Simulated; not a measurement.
# Single-point calculation, with input and output: C₆H₅CuF₃N (charge −2)

- system: C₆H₅CuF₃N (Cu(py)(CF3)), charge −2
- method: UKS r2SCANh-d3bj/def2-TZVP

Some settings of this run were made unusual or wrong on purpose. The geometry comes from this level: PBE-D4/def2-SVP.

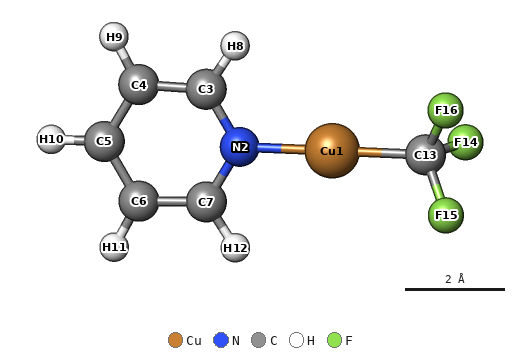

The structure (ball-and-stick view, seen at a tilt; atoms are numbered from 1 in the order of the input). Sticks mark near contacts. Bond lengths as drawn: Cu–N 1.92 Å, C–C 1.40 Å, C–Cu 1.93 Å, C–F 1.38 Å, C–H 1.10 Å and C–N 1.36 Å.

The input:
```yaml
crystal:
  periodic: [false, false, false]
  atoms:
    - {symbol: Cu, position_ang: [0.016109, 0.014599, -1.837169]}
    - {symbol: N, position_ang: [-0.004075, 0.000144, 0.083074]}
    - {symbol: C, position_ang: [-0.557129, 1.023543, 0.778494]}
    - {symbol: C, position_ang: [-0.589408, 1.049088, 2.176113]}
    - {symbol: C, position_ang: [-0.030313, -0.021824, 2.889218]}
    - {symbol: C, position_ang: [0.542236, -1.081497, 2.170035]}
    - {symbol: C, position_ang: [0.536027, -1.034092, 0.772634]}
    - {symbol: H, position_ang: [-0.985049, 1.843612, 0.181505]}
    - {symbol: H, position_ang: [-1.050018, 1.902935, 2.693538]}
    - {symbol: H, position_ang: [-0.040396, -0.030312, 3.989572]}
    - {symbol: H, position_ang: [0.992991, -1.943543, 2.682518]}
    - {symbol: H, position_ang: [0.974192, -1.845338, 0.171028]}
    - {symbol: C, position_ang: [0.041949, 0.027878, -3.770874]}
    - {symbol: F, position_ang: [-1.079286, -0.527716, -4.347872]}
    - {symbol: F, position_ang: [1.100715, -0.667834, -4.314878]}
    - {symbol: F, position_ang: [0.131475, 1.290357, -4.316937]}
basis:
  gaussian: {orbitals: def2-TZVP, fitting: {mean_field: def2-universal-jkfit}}
total_charge: -2
magnetization: {spin_polarized: true, initial_magnetization: 0}
hamiltonian: {xc: {name: r2SCANh}, dispersion: d3bj}
scf: {omitted_lower_state_checks: [starts]}
```

Machine: 2 CPU threads, shared host.

Launched with:
```bash
dft run in.yaml --threads 2 --pin off --events-out ev --progress --plain --max-ram 22528MiB --backend cuda --devices 0, --max-vram 18GiB
```

Output:
```
Warning: the engine holds no damping parameters fitted to this dispersion correction and functional, so the run takes those fitted to r2scanh beside the three-body term, which d3bj leaves out (hamiltonian.dispersion, under Limitations)
Functional definition: r2SCANh
  name "r2SCANh"
  cite "Bursch, Neugebauer, Ehlert & Grimme, J. Chem. Phys. 156, 134105 (2022) doi:10.1063/5.0086040"
  cite "Furness, Kaplan, Ning, Perdew & Sun, J. Phys. Chem. Lett. 11, 8208 (2020) doi:10.1021/acs.jpclett.0c02405"
  cite "Furness, Kaplan, Ning, Perdew & Sun, J. Phys. Chem. Lett. 11, 9248 (2020) doi:10.1021/acs.jpclett.0c03077"
  parent r2scan
  parameter a = 0.1
  parameter k0 = 0.174
  parameter k1 = 0.065
  parameter a1 = 4.9479
  exchange = (1 - a)*r2scan_x(k0 = k0, k1 = k1, a1 = a1) + a*exact_x
  correlation = r2scan_c
these checks for a lower state are left out or cut short: starts
1112 factors; integrals over basis functions are off by at most 1.6e0 eV
mean field evaluation 1: about -60461.6323 eV, gradient 1.8e2 eV
mean field evaluation 2: about -57940.5544 eV, gradient 6.7e2 eV
mean field evaluation 4: about -59848.9676 eV, gradient 3.0e2 eV
mean field evaluation 8: about -60577.9213 eV, gradient 4.1e0 eV
mean field evaluation 16: about -60578.2151 eV, gradient 7.7e-4 eV
mean field -60578.62849338 eV, -2226.2235354627 hartree, gradient 7.7e-6 eV, S^2 1.018865; 0 other end points of the search recorded, 0 dependent functions left out
reference -60578.62852068 eV, -2226.2235364659 hartree; 53, 53 occupied and 332, 332 virtual orbitals, 1112 factors
Total energy: -60578.76051769 eV, -2226.2283872666 hartree
Checks for a lower state left out: starts
```

Outcome:

| quantity | value |
| --- | --- |
| outcome | converged |
| total energy | −60578.7605 eV |
| mean-field energy | −60578.6285 eV |
| dispersion energy | −0.1320 eV |
| ⟨S²⟩ | 1.019 |
| SCF solution under orbital rotations | stable |
| wall time | 15 s (CPU time 18 s) |
| peak memory | 1.1 GiB |

What went wrong:

A setting was made wrong on purpose: charge. The run converged all the same; its numbers are those of the faulty input and shouldn't be used. Warnings of the run: the dispersion correction has no parameters fitted for this combination and takes those fitted for R2SCANH with other terms. ⟨S²⟩ is 1.02 against 0.00 for a pure state: the solution is spin-contaminated.

Hardware: one NVIDIA H100 GPU, with 2 threads of AMD EPYC 7R13. The machine and GPU were shared with other jobs. The program was a development build.
